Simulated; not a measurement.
# MoN+ (triplet): inputs that go wrong

2 inputs are run for MoN+ (triplet) as typed; the log has to tell whether the result can be used and what must change.

Program: an electronic-structure code, Gaussian basis. Level of theory: the settings change from run to run. These are calculated values, not measurements.

18 further runs of the same task are left out: 4 for a known fault of the program, 6 that didn't finish, 8 set aside as unsound or not needed. Runs told in other sessions of the task aren't counted.

## 1. The geometry

The geometry is a PBE0/def2-TZVP stationary point (not a proven minimum) of the parent state, kept for this charge and spin. No spin-orbit coupling is included. Elements past krypton take def2 core potentials.

2 atoms, charge 1, spin multiplicity 3.

Atoms are counted from 1 here; the program's logs count them from 0.

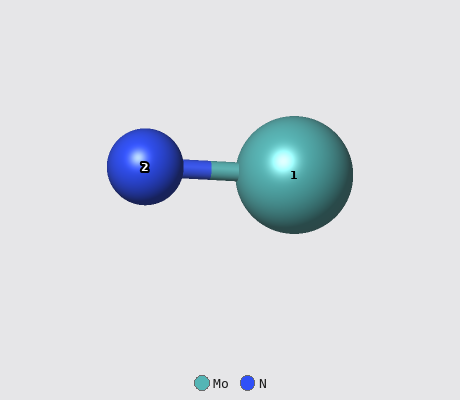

The geometry (molybdenum teal, nitrogen blue); atoms are numbered from 1 in the order of the file.

## 2. Try 1

File in.yaml:

```yaml
crystal:
  periodic: [false, false, false]
  atoms:
    - {symbol: Mo, position_ang: [0.000000, 0.000000, 0.000000]}
    - {symbol: N, position_ang: [0.000000, 0.000000, 1.601800]}
basis:
  gaussian: {orbitals: def2-mTZVP}
total_charge: 1
magnetization: {spin_polarized: false, initial_magnetization: 2}
correlation: {active_space: {ras: {orbitals: [4, 2, 41], electrons: 30, max_holes: 2, max_particles: 2}, fixed_orbitals: true}}
scf: {lower_state_search: light}
```

On the command line:

```sh
$ dft run in.yaml --threads 1 --pin off --events-out ev --progress --plain --max-ram 2393MiB
```

Output:

```text
Functional definition: HF
  name "HF"
  cite "Fock, Z. Phys. 61, 126 (1930) doi:10.1007/BF01340294"
  parent pbe
  exchange = exact_x
  correlation = 0
533 factors; integrals over basis functions are off by at most 4.6e-4 eV
mean field evaluation 1: about -3291.0456 eV, gradient 9.2e1 eV
mean field evaluation 2: about -3291.0574 eV, gradient 9.2e1 eV
mean field evaluation 4: about -3307.2704 eV, gradient 2.6e1 eV
mean field evaluation 8: about -3308.8169 eV, gradient 5.2e-1 eV
mean field evaluation 16: about -3308.8229 eV, gradient 3.6e-6 eV
mean field evaluation 32: about -3307.3682 eV, gradient 1.5e-1 eV
mean field evaluation 64: about -3308.8229 eV, gradient 2.9e-6 eV
mean field evaluation 96: about -3307.4232 eV, gradient 1.7e-1 eV
mean field evaluation 128: about -3302.8942 eV, gradient 1.6e0 eV
mean field evaluation 160: about -3308.8229 eV, gradient 4.7e-4 eV
mean field -3310.64666364 eV, -121.6640208518 hartree, gradient 6.0e-6 eV, S^2 2.000000; 14 other end points of the search recorded, 0 dependent functions left out
reference -3310.64666364 eV, -121.6640208518 hartree; 11, 9 occupied and 41, 43 virtual orbitals, 533 factors
Error: 30 electrons in 47 orbitals form no window around the highest filled level of the reference
```

Run time: 2 s. Hardware: 1 thread of Arm Neoverse V1, shared host.

Diagnosis: The run stopped with an error. The electron count of the restricted space is wrong. To mend it, count the correlated electrons again.

## 3. Try 2

File in.yaml:

```yaml
crystal:
  periodic: [false, false, false]
  atoms:
    - {symbol: Mo, position_ang: [0.000000, 0.000000, 0.000000]}
    - {symbol: N, position_ang: [0.000000, 0.000000, 1.601800]}
basis:
  gaussian: {orbitals: def2-SVPD}
total_charge: 1
magnetization: {spin_polarized: false, initial_magnetization: 3}
correlation: {method: bccd, electrons: outside_noble_gas}
```

The command is unchanged.

Output:

```text
Error: a molecule whose nuclei and cores have a total charge of 21 cannot have a net charge of 1 together with 3 unpaired electrons
```

It took 0.03 s on 1 thread of Arm Neoverse V1, shared host.

Diagnosis: The run was refused. The number of unpaired electrons doesn't fit the electron count. Cure: make charge and initial_magnetization agree.

## 4. How the runs ended

```
try                   level                ended                                                            cause    time
  1         CISD/def2-mTZVP  stopped by an error              the electron count of the restricted space is wrong     2 s
  2  BCCD on ROHF/def2-SVPD              refused  the number of unpaired electrons doesn't fit the electron count  0.03 s
```

1 stopped by an error, 1 refused.
